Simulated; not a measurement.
# Which transitions make the dielectric constant of AlP?

AlP (space group F4̄3m, No. 216); a = 5.451 Å. The response was computed with PBE, from independent transitions between the bands, on a mesh of 4 × 4 × 4 k-points, with Gaussian lines of 0.25 eV full width.

All transitions between bands add to the electrons' share of the dielectric constant, ε∞, each weighted by the inverse of its energy.

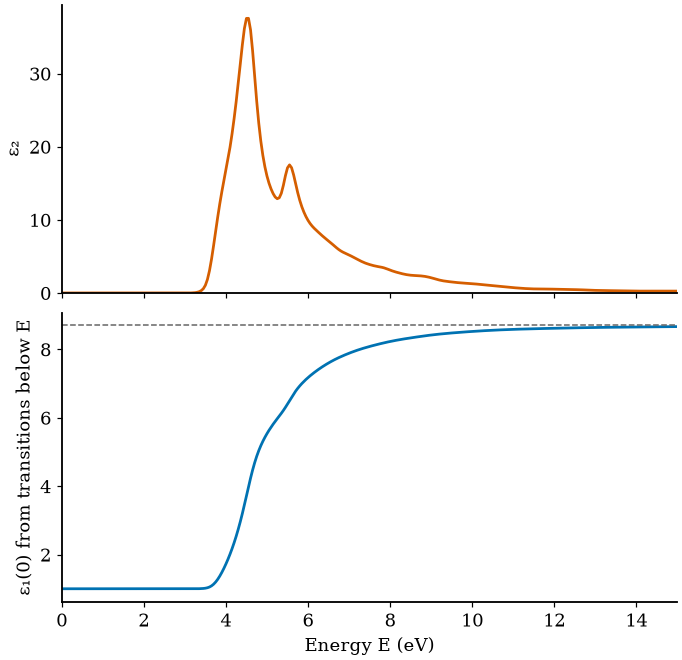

The lower curve adds up the transitions by ε₁(0) = 1 + (2/π) ∫ ε₂(E)/E dE, from zero to the energy on the axis. The dashed line marks where the run's own curve of ε₁ starts, 8.71. Half of what exceeds 1 is reached at 4.7 eV; transitions above 8 eV add 0.48. The integral ends at 8.66, within one per cent of that line. Weighted with E instead of 1/E, the same integral counts electrons: up to 15 eV it comes to 6.7 electrons for each AlP.

Local fields, left out here, as a rule lower ε∞. The attraction between electron and hole is left out; it would move strength to lower energies. Since PBE tends to underestimate gaps, a measured ε∞ is probably lower.

Run time: 1.5 s on 4 threads of Arm Neoverse V1, shared host (SCF and optical response, PBE, AlP, 2 atoms, k-mesh 7×7×7, cutoff 420 eV, dense mesh 4×4×4).
